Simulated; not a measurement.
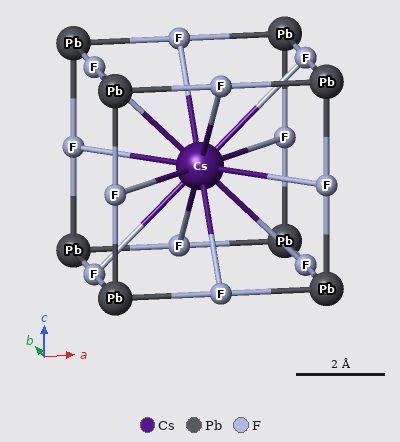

Fig. 1: The structure as given in the input (ball-and-stick view of the cell of the calculation, seen slightly off an axis).

Single-point calculation of CsPbF3

- system: CsPbF3 (P4/mmm, 5 atoms in the cell)
- method: DFT PBE, scalar-relativistic, plane waves, PAW, no spin polarisation

The structure derives from an entry of the Crystallography Open Database. It belongs to a series of runs on one base structure; here: band edges sought over the zone.

Log:
```
Engine: dft, x86_64-unknown-linux-gnu
Pseudopotentials: kind: paw
Pseudopotential: Cs, paw, valence charge 9, recommended cutoff 420 eV (normal), Cs.paw
Pseudopotential: Pb, paw, valence charge 14, recommended cutoff 420 eV (normal), Pb.paw
Pseudopotential: F, paw, valence charge 7, recommended cutoff 420 eV (normal), F.paw
Functional definition: PBE
  parameter kappa = 0.804
  parameter beta = 0.06672455060314922
  exchange = pbe_x(kappa = kappa, mu = beta*pi^2/3)
  correlation = pbe_c(beta = beta)
Crystal: 5 atoms, lattice volume = 117.345 Å³
Basis set: ecut = 420 eV, 2309 PW (Γ), exchange–correlation on 72×72×72 points (8 copies of the dense FFT grid, shifted against one another)
Bands: 27, of which v1, the nominal top of the filled ones, is band 22 counted from 1 (21 counted from 0)
Symmetry: 16 space group operations
Space group: P4/mmm (ITA 123), of the structure as read, at distance tolerance 4.9e-5 Å
k-points: 40 of 216
Non-local potential: Cs, projectors of the file, l = 0: 3, l = 1: 2, l = 2: 2, l = 3: 2
Non-local potential: Pb, projectors of the file, l = 0: 2, l = 1: 2, l = 2: 2, l = 3: 2
Non-local potential: F, projectors of the file, l = 0: 2, l = 1: 2, l = 2: 1
PAW form: soft (Blöchl's): semilocal exchange-correlation on the pseudo side does not see the compensation charge
PAW one-centre angular grid: Cs, 194 points (default); XC on 64 Gauss nodes
PAW one-centre angular grid: Pb, 590 points (default); XC on 64 Gauss nodes
PAW one-centre angular grid: F, 110 points (default); XC on 64 Gauss nodes
Initial density: read from a saved state, or passed on in memory by an earlier SCF of this step, an earlier step, the calling program or the single point that the run made first
Stability of the state it starts from, as read at its close in the unpolarized treatment: not read negative (Ritz values of 1 − χ₀K, real part plus size of imaginary part, from 1.0 to 1.9, by its mixing steps under the symmetry group of the SCF that read it)
Initial wavefunctions: pseudopotential atomic-orbital guess
Functional: x = pbe(κ = 0.804, μ = 0.2195149727645171), c = pbe(β = 0.06672455060314922)
iter 1 solved again at ethr=2.06e-7 eV; its pass at ethr=3.10e-3 eV (dr2=9.07e-5 eV) is discarded
SCF iter   1: F=—  HF=-20006.500283 eV  |F-HF|=—  |Δ(HF+E_count)|=         —  Δρ=1.58e-6  dr2=3.08e-9  ethr=2.06e-7  ⟨swp⟩=3.0  Hψ=8125  notcnv=0
eigensolver tolerance schedule: the retry pair's looser diagonalisation over-reported the residual by 29415.05 of it (diagonalisation noise at an unbounded share of the residual, at the tolerance the schedule requests for it); recorded, not acted on — ethr = c·dr2/N_el stays at c = 1.0e-1
preconditioner: auto → Resta (q_TF=auto, 2.317 Å⁻¹)  ε∞=3.1  [insulator: Δε(μ)=2.918 eV  Ē_g=15.539 eV  σ=0.020 eV  W_gap=1.00  n_scr=26 (ndim 8)  ℏωp=22.7 eV  f_vac=0.084  D(μ)=0.00/eV (n_scr^D=0)  ε∞_Penn≈3.1]
SCF iter   2: F=-20006.500283 eV  HF=-20006.500283 eV  |F-HF|=2.53e-9  |Δ(HF+E_count)|=   1.20e-7  Δρ=1.81e-6  dr2=2.81e-9  ethr=7.00e-12  ⟨swp⟩=7.3  Hψ=5156  notcnv=0
SCF 1 converged in 2 iterations: F = -20006.500283 eV  dr2 = 2.81e-9
  greatest PAW one-centre occupation: 0.985 electrons in one spin orbital (limit 2), on the Pb atom at site 1 (counted from 0), in its partial waves of l = 2
NSCF: frozen V_eff on 40 k-points
NSCF: frozen V_eff on 40 k-points
NSCF: frozen V_eff on 40 k-points
NSCF: frozen V_eff on 19 k-points
NSCF: frozen V_eff on 5 k-points
NSCF: frozen V_eff on 5 k-points
NSCF: frozen V_eff on 5 k-points
NSCF: frozen V_eff on 5 k-points
NSCF: frozen V_eff on 5 k-points
NSCF: frozen V_eff on 3 k-points
SCF converged after 2 iterations
Free energy (F): -20006.500283 eV
Harris-Foulkes:  -20006.500283 eV  (|F-HF|=2.53e-9)
Internal energy: -20006.500283 eV  (E = F + TS)
E sigma→0 (E₀):  -20006.500283 eV
Fermi energy:    6.313928 eV
--- Per-component energies (eV) ---
  E_band       = -239.191303
  E_kinetic    = 1047.015679
  E_local      = -3673.672597  (includes V_loc(G=0)·N_el)
  E_nonlocal   = 600.352048
  E_hartree    = 1450.492164
  E_xc         = -636.569293
  E_vxc        = -567.852622  (∫ρ·V_xc dr)
  E_paw        = -16069.233722  (= ΣΔE_a)
  E_vpaw       = -546.022593  (= ΣTr[D̂ρ^β])
  E_aug_tail   = 0.006207  (compensation charges beyond the density's cutoff)
  E_ewald      = -2724.890769
  E_smearing   = -0.000000  (= −TS)
  E_closure    = 0.000000  (closes the sum)
  Σ components = -20006.500283   (vs F -20006.500283, Δ=0.00e0)
--- Forces (eV/Å), atoms counted from 1 ---
  atom   1  Cs     0.00000000    -0.00000000     0.00000000
  atom   2  Pb    -0.00000000    -0.00000000     0.00000000
  atom   3  F      0.00000000    -0.00000000     0.00000000
  atom   4  F      0.00000000    -0.00000000     0.00000000
  atom   5  F      0.00000000     0.00000000     0.00000000
  max |Σ_I F_I| component: 6.71e-29 eV/Å
--- Stress (GPa, compression-positive) ---
        0.002579       0.000000       0.000000
        0.000000       0.002579       0.000000
        0.000000       0.000000       0.776882
  P = ⅓ Tr σ = 0.2607 GPa (2.607 kbar)
--- Band table (eV; the first three rows and the last of 40) ---
  k-point 0: bands = ["-17.2730", "-17.1187", "-17.0694", "-15.9868", "-10.9773", "-10.9715", "-10.9715", "-10.7617", "-10.7381", "-2.8491", "-2.8491", "-2.8340", "-0.9183", "0.0167", "0.1264", "0.1264", "1.5887", "1.5887", "1.6363", "1.7087", "1.7087", "1.7236", "9.5173", "9.8515", "9.8842", "11.1202", "11.1202"]
  k-point 1: bands = ["-17.2492", "-17.1170", "-17.0692", "-15.9914", "-10.9772", "-10.9734", "-10.9734", "-10.7939", "-10.7617", "-2.8802", "-2.8297", "-2.8297", "-1.4635", "0.1303", "0.1303", "0.7640", "1.5797", "1.5797", "1.6143", "1.6867", "1.6867", "1.7946", "9.3467", "10.0268", "10.1841", "10.7802", "10.7802"]
  k-point 2: bands = ["-17.1948", "-17.1197", "-17.0687", "-16.0006", "-10.9772", "-10.9772", "-10.9771", "-10.9059", "-10.7616", "-2.9813", "-2.7899", "-2.7899", "-1.9420", "0.1350", "0.1350", "1.2228", "1.5697", "1.5697", "1.5697", "1.6368", "1.6368", "2.4797", "8.6515", "10.3375", "10.4177", "10.4177", "11.3725"]
  k-point 39: bands = ["-17.1256", "-17.0347", "-17.0347", "-16.0015", "-11.0455", "-11.0404", "-10.9903", "-10.9858", "-10.9858", "-3.6717", "-3.0129", "-2.9994", "-2.9994", "1.4443", "1.4443", "1.4969", "1.5255", "1.5541", "1.8717", "1.8717", "1.8892", "4.8549", "7.7731", "7.7731", "7.8329", "12.9760", "12.9760"]
```

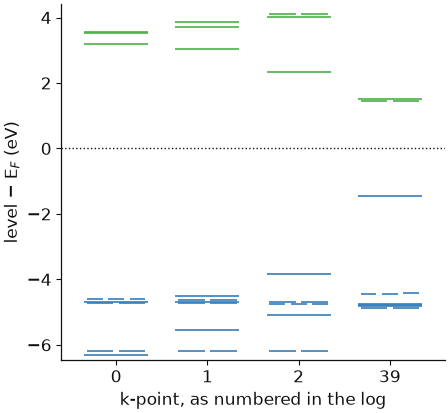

Fig. 2: Kohn–Sham levels near the Fermi level (dotted) at the few k-points that the log prints; levels within 0.02 eV of each other stand side by side. Among these points the highest filled and lowest empty levels are 2.92 eV apart, which is the gap on the mesh.

The run was set up as follows.

Input file:
```yaml
crystal:
  lattice:
    - [4.9156227985, 0.0, 0.0]
    - [0.0, 4.9156227985, 0.0]
    - [0.0, 0.0, 4.8563343931]
  atoms:
    - { symbol: Cs, position: [0.5, 0.5, 0.5] }
    - { symbol: Pb, position: [0.0, 0.0, 0.0] }
    - { symbol: F, position: [0.5, 0.0, 0.0] }
    - { symbol: F, position: [0.0, 0.5, 0.0] }
    - { symbol: F, position: [0.0, 0.0, 0.5] }
basis:
  ecutwfc: 420
kpoints:
  mp_grid: { grid: [6, 6, 6] }
  band_path: { path: [VBM, CBM], npoints: 2 }
hamiltonian:
  xc: pbe
scf:
  occupations: { method: gaussian, width: 0.02 }
output:
  forces: true
  stress: true
  eigenvalues: true
checkpoint:
  read: start.run
  write: ck
  compress: false
  write_wavefunctions: false
  write_every: 100000
```

Run as:
```bash
dft run input.yaml --threads 1 --pin off --max-ram 2560MiB --backend cpu --events-out ev --progress --plain --runs-dir out
```

Key numbers:

| quantity | value |
| --- | --- |
| outcome | converged |
| space group (tolerance 0.01 Å) | P4/mmm (123) |
| electrons treated | 44 |
| free energy | −20006.5003 eV |
| Fermi energy | 6.314 eV |
| gap on the k-point mesh | 2.92 eV |
| gap on the band path | 2.92 eV |
| pressure | 0.26 GPa |
| largest force (length of the vector) | under 0.001 eV/Å |
| hardware | 1 thread of AMD EPYC (Zen 3), 64 GiB of memory available, shared host |
| wall time | 11 s |
| peak memory | 0.47 GiB |

Remarks:

Spin–orbit coupling is left out, which matters for Pb.
